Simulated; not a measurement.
Input file:

```
crystal:
  lattice:
    - [0.0, -5.3301976279, 5.3301976279]
    - [0.0, 5.3301976279, 5.3301976279]
    - [-10.6603952558, 0.0, 0.0]
  atoms:
    - { symbol: Cs, position: [0.0, 0.5, 0.25] }
    - { symbol: Cs, position: [0.5, 0.0, 0.75] }
    - { symbol: Cs, position: [0.0, 0.5, 0.75] }
    - { symbol: Cs, position: [0.5, 0.0, 0.25] }
    - { symbol: Na, position: [0.0, 0.0, 0.5] }
    - { symbol: Na, position: [0.5, 0.5, 1.0] }
    - { symbol: "Y", position: [0.5, 0.5, 0.5] }
    - { symbol: "Y", position: [0.0, 0.0, 0.0] }
    - { symbol: Cl, position: [0.0, 0.0, 0.7557170635] }
    - { symbol: Cl, position: [0.5, 0.5, 0.2557170635] }
    - { symbol: Cl, position: [0.7442829365, 0.7442829365, 0.5] }
    - { symbol: Cl, position: [0.2442829365, 0.2442829365, 0.0] }
    - { symbol: Cl, position: [0.0, 0.0, 0.2442829365] }
    - { symbol: Cl, position: [0.5, 0.5, 0.7442829365] }
    - { symbol: Cl, position: [0.2557170635, 0.7442829365, 0.5] }
    - { symbol: Cl, position: [0.7557170635, 0.2442829365, 0.0] }
    - { symbol: Cl, position: [0.7442829365, 0.2557170635, 0.5] }
    - { symbol: Cl, position: [0.2442829365, 0.7557170635, 0.0] }
    - { symbol: Cl, position: [0.2557170635, 0.2557170635, 0.5] }
    - { symbol: Cl, position: [0.7557170635, 0.7557170635, 0.0] }
basis:
  ecutwfc: 420
  xc_grid: 2
kpoints:
  mp_grid: { grid: [2, 2, 2], shift: [0.5, 0.5, 0.5] }
hamiltonian:
  xc: pbesol
scf:
  occupations: { method: gaussian, width: 0.02 }
output:
  forces: true
  stress: true
  eigenvalues: true
  write_density: true
  write_potential: true
  elf: true
  volumetric_format: npy
```

Run with:

```sh
dft run input.yaml --threads 8 --pin off --max-ram 14336MiB --backend cpu --events-out ev --progress --plain --runs-dir out
```

Below, planes, directions and counts refer to the conventional cell (a = 10.66 Å, b = 10.66 Å, c = 10.66 Å, α = 90.00°, β = 90.00°, γ = 90.00°).

Space group Fm-3m; a structure from a database of computed crystals, not necessarily the ambient phase.

Method: DFT PBEsol, scalar-relativistic, plane waves, PAW.

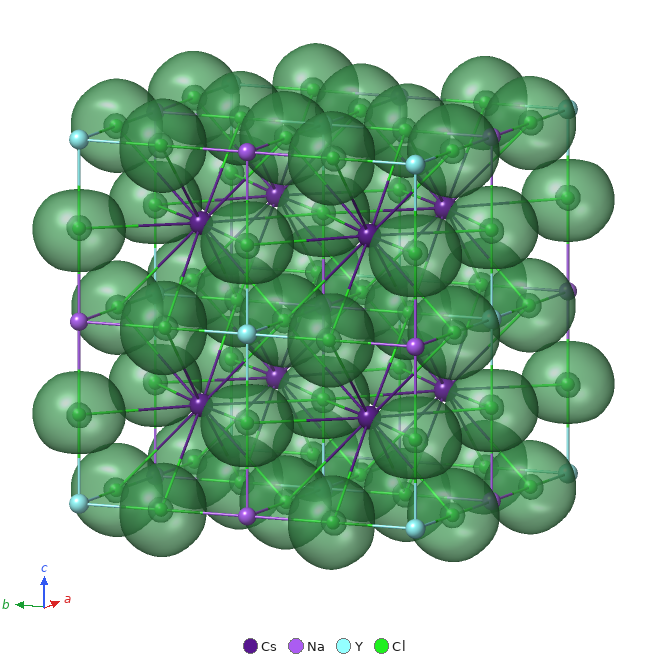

Cs2NaYCl6. Isosurface of the electron localisation function at 0.65 (green), seen at an oblique angle. Only the valence region is drawn (cores and ρ < 0.01 e/Å³ removed). Sticks mark near contacts.

In a PAW calculation such maps are meaningful between the atoms, not at the nuclei.

**Describe the localisation domains.**

At this value the surface marks out 24 regions wrapped around Cl (the valence shell of each), counted in one cell of 40 atoms. Any copies at cell faces, edges or corners count once. Along the contacts the grid gives the following. Y–Cl (2.60 Å): the ELF peaks at about 0.85 in the valence shell of Cl, 0.7 Å from its nucleus, and is about 0.25 at the midpoint; a largely ionic contact. Na–Cl (2.73 Å): the ELF peaks at about 0.90 in the valence shell of Cl, 0.8 Å from its nucleus, and is about 0.40 at the midpoint (a largely ionic contact).

**Does the calculation give a band gap?**

It is gapped, with a Kohn–Sham gap of 5.2 eV on the k-point mesh (the band edges may lie off the mesh, which would make the gap smaller).

Run time: the PBEsol single point behind this (20 atoms in its input) needed 12 s of wall time on 8 threads of AMD EPYC (Zen 3), with a peak memory of 0.81 GiB. The host was shared, so the time is rough. The program was a development build.
